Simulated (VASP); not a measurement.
# EuCr₂As₂ seen along its three axes

EuCr₂As₂ (space group I4/mmm, No. 139), with a = 4.057 Å and c = 12.081 Å. Cell and atoms were relaxed with r²SCAN in VASP.

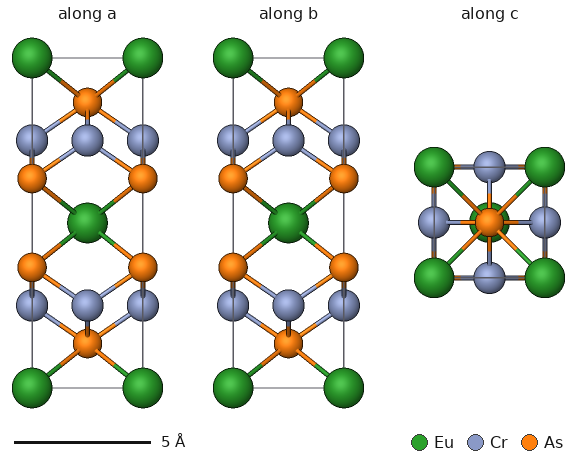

Down c the outline of the cell is a square, 4.06 Å on a side. The other two views show the cell's height c = 12.08 Å.

Atoms that lie behind one another merge in such a view: the 27 balls drawn show at 17 places down a, 17 places down b and 9 places down c.

The run (VASP, cell relaxation, r2SCAN, spin-polarised, EuCr2As2, 5 atoms, k-mesh 8×8×8, cutoff 450 eV) took 10 min on 8 MPI ranks of Intel Xeon 6975P-C (Granite Rapids), shared host.
